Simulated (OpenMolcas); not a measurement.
## Run report: Mn³⁺, multiconfigurational calculation

- system: Mn³⁺, among 3 point charges of −2 e at 1.84 Å, trigonal planar (D3h), whose field is part of the energies.
- method: state-averaged SS-CASPT2, IPEA shift 0.25, imaginary shift 0.1 hartree, closed shells 3s 3p correlated, active space 4 electrons in the shell 3d, basis ANO-RCC-VDZP, DKH2 scalar Hamiltonian, spin-orbit coupling by RASSI with atomic mean-field integrals (OpenMolcas)

The input:
```
&GATEWAY
Coord
1

Mn 0.0 0.0 0.0
Basis=ANO-RCC-VDZP
Group=NoSym
NoMove
AngMom=0.0 0.0 0.0
AMFI
XField
3 Angstrom 0
1.840000 0.000000 0.000000 -2.000000
-0.920000 1.593487 0.000000 -2.000000
-0.920000 -1.593487 0.000000 -2.000000
&SEWARD
&RASSCF
FileOrb=start.orb
Symmetry=1
Spin=5
nActEl=4 0 0
Inactive=9
Ras2=5
CIRoot=5 5 1
SDav=5
CIMx=300
Iter=120 100
PrWF=0.3
OrbListing=Nothing
MaxOrb=0
>>> COPY $Project.JobIph JOB001
&RASSCF
FileOrb=start.orb
Symmetry=1
Spin=3
nActEl=4 0 0
Inactive=9
Ras2=5
CIRoot=45 45 1
SDav=45
CIMx=300
Iter=120 100
PrWF=0.3
OrbListing=Nothing
MaxOrb=0
>>> COPY $Project.JobIph JOB002
&RASSCF
FileOrb=start.orb
Symmetry=1
Spin=1
nActEl=4 0 0
Inactive=9
Ras2=5
CIRoot=50 50 1
SDav=50
CIMx=300
Iter=120 100
PrWF=0.3
OrbListing=Nothing
MaxOrb=0
>>> COPY $Project.JobIph JOB003
&RASSI
NrOfJobIphs=3 5 45 50
1 2 3 4 5
1 2 3 4 5 6 7 8 9 10 11 12 13 14 15 16 17 18 19 20 21 22 23 24 25 26 27
28 29 30 31 32 33 34 35 36 37 38 39 40 41 42 43 44 45
1 2 3 4 5 6 7 8 9 10 11 12 13 14 15 16 17 18 19 20 21 22 23 24 25 26 27
28 29 30 31 32 33 34 35 36 37 38 39 40 41 42 43 44 45 46 47 48 49 50
IphNames
JOB001
JOB002
JOB003
EJob
SpinOrbit
DIPRint=1.0
SOCoupling=1000.0
Subsets=2
Property=9
'ANGMOM' 1 'ANGMOM' 2 'ANGMOM' 3 'MLTPL  1' 1 'MLTPL  1' 2 'MLTPL  1' 3
'AMFI' 1 'AMFI' 2 'AMFI' 3
SOProperty=3
'ANGMOM' 1 'ANGMOM' 2 'ANGMOM' 3
>>> COPY JOB001 $Project.JobIph
&CASPT2
Multistate=5 1 2 3 4 5
NoMult
Frozen=5
IPEA=0.25
Imaginary=0.1
MaxIter=60
WThr=0.0 0.3 0.05
PrWF=0.5
NoMix
>>> COPY JOB002 $Project.JobIph
&CASPT2
Multistate=45 1 2 3 4 5 6 7 8 9 10 11 12 13 14 15 16 17 18 19 20 21 22
23 24 25 26 27 28 29 30 31 32 33 34 35 36 37 38 39 40 41 42 43 44 45
NoMult
Frozen=5
IPEA=0.25
Imaginary=0.1
MaxIter=60
WThr=0.0 0.3 0.05
PrWF=0.5
NoMix
>>> COPY JOB003 $Project.JobIph
&CASPT2
Multistate=50 1 2 3 4 5 6 7 8 9 10 11 12 13 14 15 16 17 18 19 20 21 22
23 24 25 26 27 28 29 30 31 32 33 34 35 36 37 38 39 40 41 42 43 44 45 46
47 48 49 50
NoMult
Frozen=5
IPEA=0.25
Imaginary=0.1
MaxIter=60
WThr=0.0 0.3 0.05
PrWF=0.5
NoMix
```

The file start.orb holds starting orbitals from an earlier step. A driver script formed the levels outside the program, from RASSI's spin-orbit matrix and the CASPT2 energies (for multi-state variants, the effective Hamiltonian), averaged over the components of each term or state. The log and the time are those of the CASPT2 step.

Hardware: 1 thread of AMD EPYC (Zen 4), 64 GiB of memory available, shared host.

Launched with:
```bash
OMP_NUM_THREADS=1 MOLCAS_MEM=1689 MOLCAS_PROJECT=a pymolcas a.inp > a.log  # once for each step of the input, in one work folder
```

Output (extracts):
```
--- CASPT2 ---
Orbital specifications:
      -----------------------

      Symmetry species                           1
                                                 a
      Frozen orbitals                            5
      Inactive orbitals                          4
      Active orbitals                            5
      Secondary orbitals                        20
      Deleted orbitals                           0
      Number of basis functions                 34
Type of calculation                        SS-CASPT2
      Fock operator                              state-specific
      IPEA shift                                 0.25
      Real shift                                 0.00
      Imaginary shift                            0.10
      The input orbitals will be transformed to quasi-canonical
Reference energy:       -1160.6184220790
      E2 (Non-variational):      -0.2631830720
      Shift correction:          -0.0000824231
      E2 (Variational):          -0.2632654951
      Total energy:           -1160.8816875741
      Residual norm:              0.0000000609
      Reference weight:           0.95961
      Contributions to the CASPT2 correlation energy
      Active & Virtual Only:         -0.0337087072
      One Inactive Excited:          -0.1279288559
      Two Inactive Excited:          -0.1015455089
Reference energy:       -1160.6184220749
      E2 (Non-variational):      -0.2623642808
      Shift correction:          -0.0000800833
      E2 (Variational):          -0.2624443641
      Total energy:           -1160.8808664390
      Residual norm:              0.0000008863
      Reference weight:           0.96001
      Contributions to the CASPT2 correlation energy
      Active & Virtual Only:         -0.0332836851
      One Inactive Excited:          -0.1275705050
      Two Inactive Excited:          -0.1015100907
::    CASPT2 Root  1     Total energy:  -1160.88168757
::    CASPT2 Root  2     Total energy:  -1160.88086644
::    CASPT2 Root  3     Total energy:  -1160.83811672
::    CASPT2 Root  4     Total energy:  -1160.83811665
::    CASPT2 Root  5     Total energy:  -1160.82681797
--- CASPT2 ---
Orbital specifications:
      -----------------------

      Symmetry species                           1
                                                 a
      Frozen orbitals                            5
      Inactive orbitals                          4
      Active orbitals                            5
      Secondary orbitals                        20
      Deleted orbitals                           0
      Number of basis functions                 34
Type of calculation                        SS-CASPT2
      Fock operator                              state-specific
      IPEA shift                                 0.25
      Real shift                                 0.00
      Imaginary shift                            0.10
      The input orbitals will be transformed to quasi-canonical
Reference energy:       -1160.5074886100
      E2 (Non-variational):      -0.2722792071
      Shift correction:          -0.0001261621
      E2 (Variational):          -0.2724053692
      Total energy:           -1160.7798939792
      Residual norm:              0.0000004422
      Reference weight:           0.95549
      Contributions to the CASPT2 correlation energy
      Active & Virtual Only:         -0.0369927716
      One Inactive Excited:          -0.1352346850
      Two Inactive Excited:          -0.1000517505
Reference energy:       -1160.5074307451
      E2 (Non-variational):      -0.2723057390
      Shift correction:          -0.0001259966
      E2 (Variational):          -0.2724317356
      Total energy:           -1160.7798624808
      Residual norm:              0.0000004425
      Reference weight:           0.95548
      Contributions to the CASPT2 correlation energy
      Active & Virtual Only:         -0.0370085666
      One Inactive Excited:          -0.1352426447
      Two Inactive Excited:          -0.1000545277
::    CASPT2 Root  1     Total energy:  -1160.77989398
::    CASPT2 Root  2     Total energy:  -1160.77986248
::    CASPT2 Root  3     Total energy:  -1160.77546065
::    CASPT2 Root  4     Total energy:  -1160.77547929
::    CASPT2 Root  5     Total energy:  -1160.77683498
::    CASPT2 Root  6     Total energy:  -1160.77683518
::    CASPT2 Root  7     Total energy:  -1160.77723519
::    CASPT2 Root  8     Total energy:  -1160.77238476
::    CASPT2 Root  9     Total energy:  -1160.77235436
::    CASPT2 Root 10     Total energy:  -1160.76755889
::    CASPT2 Root 11     Total energy:  -1160.76755667
::    CASPT2 Root 12     Total energy:  -1160.76876369
::    CASPT2 Root 13     Total energy:  -1160.75686519
::    CASPT2 Root 14     Total energy:  -1160.75684359
::    CASPT2 Root 15     Total energy:  -1160.75740969
::    CASPT2 Root 16     Total energy:  -1160.75758886
::    CASPT2 Root 17     Total energy:  -1160.75006295
::    CASPT2 Root 18     Total energy:  -1160.73551546
::    CASPT2 Root 19     Total energy:  -1160.73550842
::    CASPT2 Root 20     Total energy:  -1160.74477515
::    CASPT2 Root 21     Total energy:  -1160.74474722
::    CASPT2 Root 22     Total energy:  -1160.73788761
::    CASPT2 Root 23     Total energy:  -1160.73481237
::    CASPT2 Root 24     Total energy:  -1160.73486420
::    CASPT2 Root 25     Total energy:  -1160.73373731
::    CASPT2 Root 26     Total energy:  -1160.73373640
::    CASPT2 Root 27     Total energy:  -1160.71458482
::    CASPT2 Root 28     Total energy:  -1160.71438547
::    CASPT2 Root 29     Total energy:  -1160.71609626
::    CASPT2 Root 30     Total energy:  -1160.71601206
--- CASPT2 ---
Orbital specifications:
      -----------------------

      Symmetry species                           1
                                                 a
      Frozen orbitals                            5
      Inactive orbitals                          4
      Active orbitals                            5
      Secondary orbitals                        20
      Deleted orbitals                           0
      Number of basis functions                 34
Type of calculation                        SS-CASPT2
      Fock operator                              state-specific
      IPEA shift                                 0.25
      Real shift                                 0.00
      Imaginary shift                            0.10
      The input orbitals will be transformed to quasi-canonical
Reference energy:       -1160.4625094035
      E2 (Non-variational):      -0.2710758540
      Shift correction:          -0.0001026329
      E2 (Variational):          -0.2711784869
      Total energy:           -1160.7336878904
      Residual norm:              0.0000002599
      Reference weight:           0.95671
      Contributions to the CASPT2 correlation energy
      Active & Virtual Only:         -0.0345705390
      One Inactive Excited:          -0.1420358019
      Two Inactive Excited:          -0.0944695131
Reference energy:       -1160.4605454935
      E2 (Non-variational):      -0.2713493110
      Shift correction:          -0.0001087883
      E2 (Variational):          -0.2714580993
      Total energy:           -1160.7320035928
      Residual norm:              0.0000002521
      Reference weight:           0.95658
      Contributions to the CASPT2 correlation energy
      Active & Virtual Only:         -0.0344942947
      One Inactive Excited:          -0.1421803400
      Two Inactive Excited:          -0.0946746764
::    CASPT2 Root  1     Total energy:  -1160.73368789
::    CASPT2 Root  2     Total energy:  -1160.73200359
::    CASPT2 Root  3     Total energy:  -1160.73200124
::    CASPT2 Root  4     Total energy:  -1160.72629141
::    CASPT2 Root  5     Total energy:  -1160.72638101
::    CASPT2 Root  6     Total energy:  -1160.72203843
::    CASPT2 Root  7     Total energy:  -1160.72201159
::    CASPT2 Root  8     Total energy:  -1160.72307351
::    CASPT2 Root  9     Total energy:  -1160.72317508
::    CASPT2 Root 10     Total energy:  -1160.72350880
::    CASPT2 Root 11     Total energy:  -1160.71885826
::    CASPT2 Root 12     Total energy:  -1160.71886103
::    CASPT2 Root 13     Total energy:  -1160.71756767
::    CASPT2 Root 14     Total energy:  -1160.71739439
::    CASPT2 Root 15     Total energy:  -1160.71100464
::    CASPT2 Root 16     Total energy:  -1160.71095694
::    CASPT2 Root 17     Total energy:  -1160.69158763
::    CASPT2 Root 18     Total energy:  -1160.69173506
::    CASPT2 Root 19     Total energy:  -1160.68837083
::    CASPT2 Root 20     Total energy:  -1160.68837076
::    CASPT2 Root 21     Total energy:  -1160.67478140
::    CASPT2 Root 22     Total energy:  -1160.67452666
::    CASPT2 Root 23     Total energy:  -1160.69656146
::    CASPT2 Root 24     Total energy:  -1160.68138340
::    CASPT2 Root 25     Total energy:  -1160.68138082
::    CASPT2 Root 26     Total energy:  -1160.67809616
::    CASPT2 Root 27     Total energy:  -1160.67809754
::    CASPT2 Root 28     Total energy:  -1160.66747259
::    CASPT2 Root 29     Total energy:  -1160.66502654
::    CASPT2 Root 30     Total energy:  -1160.64919594
```

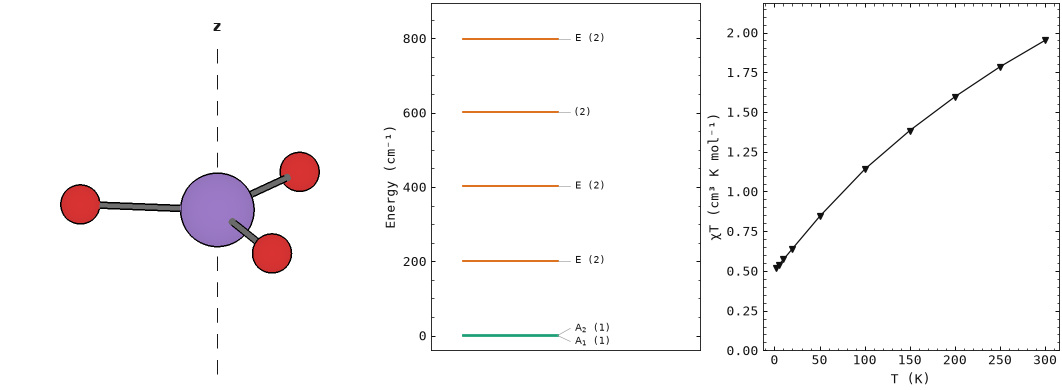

Mn³⁺ (3d⁴) among 3 point charges of −2 e at 1.84 Å, arranged as: trigonal planar (D3h), with its levels and susceptibility. Labels give the representation in O, Td, D4 or D3 as the site allows (double group for half-integer spin) where it could be assigned and, in brackets, the degeneracy; spin-free states, where drawn, share the zero of the spin-orbit levels. Powder susceptibility by Van Vleck's formula. The ground level is A₁, non-degenerate, 100 % from states of spin multiplicity 5. The next level lies only 0.091 cm⁻¹ higher, so the two form a quasi-doublet; the first real gap is 202 cm⁻¹. χT is 0.518 cm³ K mol⁻¹ at 2 K and 1.95 at 300 K, an effective moment of 3.95 μB.

Results in brief:

```tsv
quantity	value
outcome	converged
energy of the lowest spin-free term	−1160.88128 hartree
energy of the lowest spin-orbit level	−1160.88321 hartree
CASPT2 correlation energy	−0.2629 hartree
largest spread among components of a term	180.2 cm⁻¹
lowest reference weight	0.948
wall time	8.8 s
```

Notes:

The components of ⁵E, which symmetry makes degenerate, are split by 180 cm⁻¹ in CASPT2, and those of 3 more by over 50 cm⁻¹. This is an artefact; the levels of such states rest on averages and are uncertain by about as much. Limits: point charges lack covalency, field too small at true ligand charges; small active space favours high spin, ground spin may be wrong.
